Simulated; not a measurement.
**Run report: TiO, geometry relaxation (part 1 of 3)**

The run: geometry relaxation of TiO (10 atoms in the cell). Method and program: DFT, PBE, plane-wave PAW, default files, scalar-relativistic, frozen cores, spin-polarised.

Its volume is 0.96 times that of the source entry. It belongs to a series of runs on one base structure; here: volume scaled by 0.96, ions relaxed. Figures and captions count atoms from 1; the log counts them from 0 in places.

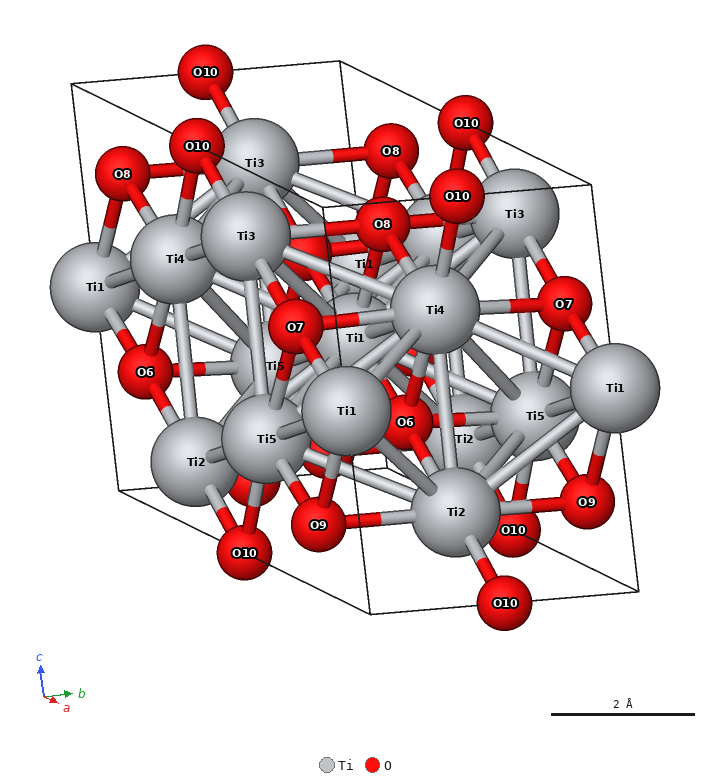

**Figure 1.** The structure as given in the input (ball-and-stick view of the cell 2 times as large as that of the calculation, set on its symmetry axes, seen slightly off an axis; atoms are numbered from 1 in the order of the input). Near neighbours in the crystal (not all of them lie inside the picture): Ti has 4 O at 2.04 to 2.09 Å and 10 Ti at 2.81 to 3.09 Å; Ti has 5 O at 2.03 to 2.10 Å and 9 Ti at 2.73 to 2.98 Å; Ti has 5 O at 1.96 to 2.12 Å and 10 Ti at 2.73 to 3.09 Å; O has 5 Ti at 2.04 to 2.12 Å; O has 4 Ti at 1.96 to 2.03 Å.

The input
```yaml
crystal:
  lattice:
    - [4.6068841548, -2.0430100824, 0.0]
    - [4.6068841548, 2.0430100824, 0.0]
    - [-1.7397212373, 0.0, 5.5076337027]
  atoms:
    - { symbol: Ti, position: [0.0, 0.0, 0.5], spin: 2.0 }
    - { symbol: Ti, position: [0.3384191196, 0.3384191196, 0.1740446466], spin: 2.0 }
    - { symbol: Ti, position: [0.6615808804, 0.6615808804, 0.8259553534], spin: 2.0 }
    - { symbol: Ti, position: [0.3513788168, 0.3513788168, 0.6751117811], spin: 2.0 }
    - { symbol: Ti, position: [0.6486211832, 0.6486211832, 0.3248882189], spin: 2.0 }
    - { symbol: O, position: [0.1716046573, 0.1716046573, 0.3444950002] }
    - { symbol: O, position: [0.8283953427, 0.8283953427, 0.6555049998] }
    - { symbol: O, position: [0.1729816481, 0.1729816481, 0.8312988004] }
    - { symbol: O, position: [0.8270183519, 0.8270183519, 0.1687011996] }
    - { symbol: O, position: [0.5, 0.5, 0.0] }
magnetization:
  spin_polarized: true
kpoints:
  mp_grid: { grid: [10, 10, 7] }
scf:
  occupations: { method: fermi_dirac, width: 0.05 }
hamiltonian:
  xc: pbe
  pseudopotentials: { kind: paw, frozen_core: stored }
output:
  forces: true
  stress: true
  populations: true
  efg: { quadrupole_moments_barn: { Ti: 0.247, O: -0.02558 } }
  write_density: true
  write_potential: true
  elf: true
  volumetric_format: npy
relax:
  f_tol: 0.02
  max_steps: 60
```

Machine: 4 threads of Intel Xeon (Granite Rapids), 64 GiB of memory available, shared host.

Run as:
```bash
dft run input.yaml --threads 4 --pin off --max-ram 8192MiB --backend cpu --events-out ev --progress --plain --runs-dir out
```

Output
```
Warning: output.stress: scf.convergence.dr2_threshold = 1e-7 eV (the SCF's general default) is looser than the 1e-9 eV advised for a printed stress (1e-10 eV for each atom of the cell: 10). What an SCF threshold leaves in a stress goes as its square root, and in the free energy as the threshold itself, and one threshold admits the most on a small cell: of the crystals measured, under no hybrid functional and no lock of the moments, on runs that ended without the residual-converged pass, on stresses that held no estimate of that error, the worst erred by over 100 MPa in a component at 1e-7 eV an atom and by under 5 at 1e-10. Every solve of this run answers to scf.convergence.dr2_threshold, and the tensor of one is reported: a single SCF on the reported geometry and on this run's grids (its basis.xc_grid and basis.ecutrho_ratio typed), with scf.convergence.dr2_threshold at 1e-9 eV or tighter, prints it and tightens no other solve. Else set scf.convergence.dr2_threshold to 1e-9 eV or tighter. The threshold is an SCF's pass mark: one that does not reach it within its budget of iterations ends unconverged, or closes short of it on a stop that the run arms, and scf.convergence.dr2_threshold's page says what that costs each kind of run
Engine: dft, x86_64-unknown-linux-gnu
Pseudopotentials: kind: paw
Pseudopotential: Ti, paw, valence charge 12, recommended cutoff 420 eV (normal), Ti.paw
Pseudopotential: O, paw, valence charge 6, recommended cutoff 420 eV (normal), O.paw
Functional definition: PBE
  parameter kappa = 0.804
  parameter beta = 0.06672455060314922
  exchange = pbe_x(kappa = kappa, mu = beta*pi^2/3)
  correlation = pbe_c(beta = beta)
Crystal: 10 atoms, lattice volume = 103.675 Å³
Basis set: ecut = 420 eV, 2031 PW (Γ), exchange–correlation on 72×72×80 points (8 copies of the dense FFT grid, shifted against one another)
Bands: 60, of which v1, the nominal top of the filled ones, is band 45 counted from 1 (44 counted from 0)
Symmetry: 4 space group operations
Space group: C2/m (ITA 12), of the structure as read, at distance tolerance 4.7e-5 Å
Magnetic group: BNS 12.58 (UNI 65), of the structure as read, at distance tolerance 4.7e-5 Å
k-points: 196 of 700
Non-local potential: Ti, projectors of the file, l = 0: 3, l = 1: 2, l = 2: 3, l = 3: 1
Non-local potential: O, projectors of the file, l = 0: 2, l = 1: 2, l = 2: 1
PAW form: soft (Blöchl's): semilocal exchange-correlation on the pseudo side does not see the compensation charge
PAW one-centre angular grid: Ti, 590 points (default); XC on 64 Gauss nodes
PAW one-centre angular grid: O, 110 points (default); XC on 64 Gauss nodes
Initial density: superposition of atomic densities (chi_scale 0.1, normalization cell, long waves kept (reshape's long-wave potential 0.18 eV rms))
Starting moments: Σ|m| = 10 μB on 5 of 10 sites
Initial wavefunctions: pseudopotential atomic-orbital guess
Functional: x = pbe(κ = 0.804, μ = 0.2195149727645171), c = pbe(β = 0.06672455060314922)
SCF iter   1: F=—  HF=-15343.241569 eV  |F-HF|=—  |Δ(HF+E_count)|=         —  Δρ=8.25e-2 (↑6.13e-2 ↓8.25e-2)  dr2=1.79e1  dr2_m=2.98e0  M=4.258 μB ∫|m|=5.187 μB  β_m=0.30  ethr=3.10e-3  ⟨swp⟩=6.5  Hψ=89850  notcnv=0
Mixer restart at iter 1: flushing history
preconditioner: auto → Kerker (q_TF=auto, 2.665 Å⁻¹)  [metal: Δε(μ)=0.001 eV  Ē_g=10.129 eV  σ=0.050 eV  W_gap=0.01  n_scr=36 (ndim 8)  ℏωp=25.8 eV  f_vac=0.000  D(μ)=5.72/eV (n_scr^D=58)]
spin=Collinear: Kerker preconditioning applied to the charge; magnetization (m = ρ↑ − ρ↓) channel mixes plain (no charge-response kernel on spin).
SCF iter   2: F=—  HF=-15346.089805 eV  |F-HF|=—  |Δ(HF+E_count)|=    2.85e0  Δρ=5.99e-2 (↑4.68e-2 ↓5.99e-2)  dr2=1.02e1  dr2_m=2.00e0  M=3.767 μB ∫|m|=4.508 μB  β_m=0.65  ethr=3.10e-3  ⟨swp⟩=2.7  Hψ=42697  notcnv=0  defer=1918
SCF iter   3: F=—  HF=-15348.011734 eV  |F-HF|=—  |Δ(HF+E_count)|=    1.92e0  Δρ=2.85e-2 (↑1.72e-2 ↓2.85e-2)  dr2=2.97e0  dr2_m=3.09e-1  M=1.733 μB ∫|m|=2.122 μB  β_m=0.71  ethr=3.10e-3  ⟨swp⟩=3.0  Hψ=42487  notcnv=0  defer=1881
SCF iter   4: F=—  HF=-15348.006550 eV  |F-HF|=—  |Δ(HF+E_count)|=   5.18e-3  Δρ=9.80e-3 (↑9.80e-3 ↓9.38e-3)  dr2=2.90e-1  dr2_m=3.77e-2  M=0.325 μB ∫|m|=0.584 μB  β_m=0.85  ethr=3.10e-3  ⟨swp⟩=2.7  Hψ=36516  notcnv=0  defer=1551
SCF iter   5: F=—  HF=-15348.180203 eV  |F-HF|=—  |Δ(HF+E_count)|=         —  Δρ=5.61e-3 (↑5.61e-3 ↓5.00e-3)  dr2=9.32e-2  dr2_m=1.24e-2  M=0.091 μB ∫|m|=0.182 μB  β_m=0.85  ethr=3.22e-4  ⟨swp⟩=3.4  Hψ=43264  notcnv=0  defer=1474
Mixer restart at iter 5: flushing history
SCF iter   6: F=—  HF=-15348.186093 eV  |F-HF|=—  |Δ(HF+E_count)|=   5.89e-3  Δρ=3.19e-3 (↑3.19e-3 ↓3.07e-3)  dr2=4.38e-2  dr2_m=2.11e-3  M=0.040 μB ∫|m|=0.086 μB  β_m=0.90  ethr=1.04e-4  ⟨swp⟩=2.0  Hψ=37290  notcnv=0  defer=1474
SCF iter   7: F=—  HF=-15348.187916 eV  |F-HF|=—  |Δ(HF+E_count)|=   1.82e-3  Δρ=2.19e-3 (↑2.17e-3 ↓2.19e-3)  dr2=3.05e-2  dr2_m=4.02e-4  M=0.017 μB ∫|m|=0.041 μB  β_m=0.88  ethr=4.87e-5  ⟨swp⟩=2.0  Hψ=38924  notcnv=0  defer=1483
SCF iter   8: F=—  HF=-15348.184905 eV  |F-HF|=—  |Δ(HF+E_count)|=   3.01e-3  Δρ=6.37e-4 (↑6.37e-4 ↓6.08e-4)  dr2=3.67e-3  dr2_m=2.11e-5  M=-0.004 μB ∫|m|=0.005 μB  β_m=0.94  ethr=3.39e-5  ⟨swp⟩=2.1  Hψ=34965  notcnv=0  defer=1468
SCF iter   9: F=—  HF=-15348.186352 eV  |F-HF|=—  |Δ(HF+E_count)|=   1.45e-3  Δρ=4.59e-4 (↑4.59e-4 ↓3.06e-4)  dr2=1.08e-3  dr2_m=2.00e-5  M=-0.004 μB ∫|m|=0.009 μB  β_m=0.97  ethr=4.08e-6  ⟨swp⟩=2.0  Hψ=38758  notcnv=0  defer=1464
SCF iter  10: F=—  HF=-15348.186388 eV  |F-HF|=—  |Δ(HF+E_count)|=   3.59e-5  Δρ=3.10e-4 (↑2.38e-4 ↓3.10e-4)  dr2=2.61e-4  dr2_m=5.61e-6  M=-0.002 μB ∫|m|=0.005 μB  β_m=0.90  ethr=1.20e-6  ⟨swp⟩=2.0  Hψ=31984  notcnv=0  defer=1467
SCF iter  11: F=—  HF=-15348.186468 eV  |F-HF|=—  |Δ(HF+E_count)|=   8.02e-5  Δρ=1.24e-4 (↑1.21e-4 ↓1.24e-4)  dr2=4.92e-5  dr2_m=3.87e-6  M=-0.002 μB ∫|m|=0.004 μB  β_m=0.95  ethr=2.89e-7  ⟨swp⟩=2.0  Hψ=33511  notcnv=0  defer=1460
SCF iter  12: F=—  HF=-15348.186490 eV  |F-HF|=—  |Δ(HF+E_count)|=   2.16e-5  Δρ=6.15e-5 (↑6.02e-5 ↓6.15e-5)  dr2=9.71e-6  dr2_m=8.41e-7  M=-0.001 μB ∫|m|=0.002 μB  β_m=0.89  ethr=5.46e-8  ⟨swp⟩=2.0  Hψ=33671  notcnv=0  defer=1456
SCF iter  13: F=—  HF=-15348.186490 eV  |F-HF|=—  |Δ(HF+E_count)|=   8.73e-8  Δρ=1.35e-5 (↑1.06e-5 ↓1.35e-5)  dr2=4.22e-7  dr2_m=5.06e-8  M=-0.000 μB ∫|m|=0.001 μB  β_m=0.90  ethr=1.08e-8  ⟨swp⟩=2.0  Hψ=33446  notcnv=0  defer=1455
SCF iter  14: F=-15348.186490 eV  HF=-15348.186490 eV  |F-HF|=1.84e-7  |Δ(HF+E_count)|=   2.47e-7  Δρ=7.83e-6 (↑6.57e-6 ↓7.83e-6)  dr2=2.53e-7  dr2_m=2.89e-9  M=0.000 μB ∫|m|=0.000 μB  ethr=4.69e-10  ⟨swp⟩=7.1  Hψ=144040  notcnv=0
WARN: the starting moments were not kept: the SCF closed with an absolute magnetisation of 1.8e-4 μB, where they sum to 10 μB in size (5 sites). That is at most 0.1 of that sum. Measured as dr2_m measures the in/out step, that magnetisation stands 3.3e-9 eV from none, at or under the dr2_threshold of 1.0e-5 eV: it is no larger than a step whose dr2_m would equal this threshold. The system may hold no moment; this SCF shows only that its start led to no more than that. To try another start: raise the starting moments (crystal.atoms[].spin, magnetization.per_species, magnetization.initial_magnetization, or on a non-collinear deck that types none of these the spinor_matrix: blocks that start its atoms; where the total moment is fixed, keep their sum and leave initial_magnetization as it is; typed ones take the place of any that the run laid by itself, positive ones on a crystal's lanthanoids without a Hubbard term where scf.initial_density.shell_occupations: [] is typed) or, if the notice of its spin-set hold's release reads "site moments contracting" or "site moments show no strong build", lengthen the hold (scf.mixing.spin_hold: { on: { confirm: 4 } }). Each may lead to a state that holds a moment. A second SCF, from the converged charge density, with the starting moments and any scf.initial_density.shell_occupations laid on it anew, would have followed, and was not run: the deck does not ask for one (magnetization.retry_lost_moments is false, the default). To let it run, set magnetization.retry_lost_moments: true and run the deck again, where that key's refused combinations let it; where memory then withholds it, that run's warning says so.
SCF 1 converged in 14 iterations: F = -15348.186490 eV  dr2 = 2.53e-7
  greatest PAW one-centre occupation: 0.999 electrons in one spin orbital (limit 2), on the Ti atom at site 2 (counted from 0), in its partial waves of l = 0
relax step   1: F+E_penalty+E_count = -15348.18649010 eV  Δ(F+E_penalty+E_count) = +0.000e0 eV  max|allowed force component| = 1.899e-1 eV/Å  Δτ_max = 0.0000 Å  (14 SCF iters, dr2 threshold 1.00e-5 eV, accepted)
Initial density: handed on by an earlier stage of this run
Starting moments: Σ|m| = 10 μB on 5 of 10 sites; this step starts from the density that it was given
Initial wavefunctions: those handed on with the density
iter 1 solved again at ethr=2.78e-6 eV; its pass at ethr=3.10e-3 eV (dr2=2.51e-3 eV) is discarded
SCF iter   1: F=—  HF=-15348.193614 eV  |F-HF|=—  |Δ(HF+E_count)|=         —  Δρ=1.21e-3 (↑9.52e-4 ↓1.21e-3)  dr2=2.44e-3  dr2_m=6.66e-4  M=0.000 μB ∫|m|=0.006 μB  β_m=0.65  ethr=2.78e-6  ⟨swp⟩=2.0  Hψ=64667  notcnv=0  defer=1475
preconditioner: auto → Kerker (q_TF=auto, 2.314 Å⁻¹)  [metal: Δε(μ)=0.009 eV  Ē_g=10.142 eV  σ=0.050 eV  W_gap=0.05  n_scr=24 (ndim 8)  ℏωp=25.8 eV  f_vac=0.020  D(μ)=3.03/eV (n_scr^D=22)]
spin=Collinear: Kerker preconditioning applied to the charge; magnetization (m = ρ↑ − ρ↓) channel mixes plain (no charge-response kernel on spin).
SCF iter   2: F=—  HF=-15348.193797 eV  |F-HF|=—  |Δ(HF+E_count)|=   1.82e-4  Δρ=4.85e-4 (↑4.41e-4 ↓4.85e-4)  dr2=6.38e-4  dr2_m=1.09e-4  M=0.000 μB ∫|m|=0.003 μB  β_m=0.63  ethr=2.72e-6  ⟨swp⟩=2.0  Hψ=30879  notcnv=0  defer=1476
SCF iter   3: F=—  HF=-15348.193817 eV  |F-HF|=—  |Δ(HF+E_count)|=   2.09e-5  Δρ=1.50e-4 (↑1.50e-4 ↓1.50e-4)  dr2=1.71e-4  dr2_m=3.46e-6  M=0.000 μB ∫|m|=0.001 μB  β_m=0.65  ethr=7.09e-7  ⟨swp⟩=2.0  Hψ=31856  notcnv=0  defer=1476
SCF iter   4: F=—  HF=-15348.193774 eV  |F-HF|=—  |Δ(HF+E_count)|=   4.31e-5  Δρ=7.54e-5 (↑6.79e-5 ↓7.54e-5)  dr2=1.79e-5  dr2_m=7.99e-7  M=0.000 μB ∫|m|=0.000 μB  β_m=0.78  ethr=1.90e-7  ⟨swp⟩=2.0  Hψ=31086  notcnv=0  defer=1476
SCF iter   5: F=—  HF=-15348.193796 eV  |F-HF|=—  |Δ(HF+E_count)|=   2.20e-5  Δρ=4.52e-5 (↑4.52e-5 ↓4.48e-5)  dr2=1.06e-5  dr2_m=3.29e-8  M=0.000 μB ∫|m|=0.000 μB  β_m=0.76  ethr=1.99e-8  ⟨swp⟩=2.0  Hψ=33380  notcnv=0  defer=1476
SCF iter   6: F=—  HF=-15348.193807 eV  |F-HF|=—  |Δ(HF+E_count)|=   1.07e-5  Δρ=2.62e-5 (↑2.62e-5 ↓2.59e-5)  dr2=5.21e-6  dr2_m=3.15e-9  M=0.000 μB ∫|m|=0.000 μB  β_m=0.88  ethr=1.18e-8  ⟨swp⟩=2.0  Hψ=32247  notcnv=0  defer=1476
SCF iter   7: F=—  HF=-15348.193811 eV  |F-HF|=—  |Δ(HF+E_count)|=   4.22e-6  Δρ=1.36e-5 (↑1.30e-5 ↓1.36e-5)  dr2=8.80e-7  dr2_m=2.72e-9  M=0.000 μB ∫|m|=0.000 μB  β_m=0.86  ethr=5.79e-9  ⟨swp⟩=2.1  Hψ=41649  notcnv=0  defer=1476
SCF iter   8: F=-15348.193810 eV  HF=-15348.193812 eV  |F-HF|=2.05e-6  |Δ(HF+E_count)|=   4.17e-7  Δρ=1.73e-5 (↑1.72e-5 ↓1.73e-5)  dr2=2.22e-6  dr2_m=6.59e-10  M=0.000 μB ∫|m|=0.000 μB  ethr=9.78e-10  ⟨swp⟩=7.0  Hψ=148768  notcnv=0
the starting moments were not kept: the SCF closed with an absolute magnetisation of 1.5e-5 μB, where they sum to 10 μB in size (5 sites). That is at most 0.1 of that sum. Measured as dr2_m measures the in/out step, that magnetisation stands 2.4e-11 eV from none, at or under the dr2_threshold of 2.3e-6 eV: it is no larger than a step whose dr2_m would equal this threshold.
SCF 2 converged in 8 iterations: F = -15348.193810 eV  dr2 = 2.22e-6
relax step   2: F+E_penalty+E_count = -15348.19380964 eV  Δ(F+E_penalty+E_count) = -7.320e-3 eV  max|allowed force component| = 8.355e-2 eV/Å  Δτ_max = 0.0128 Å  (8 SCF iters, dr2 threshold 2.25e-6 eV, accepted)
```

The run behind this (10 atoms in its input) needed 92 s of wall time on 4 threads of Intel Xeon 6975P-C (Granite Rapids). The machine was shared, so the time is rough. The program was a development build.
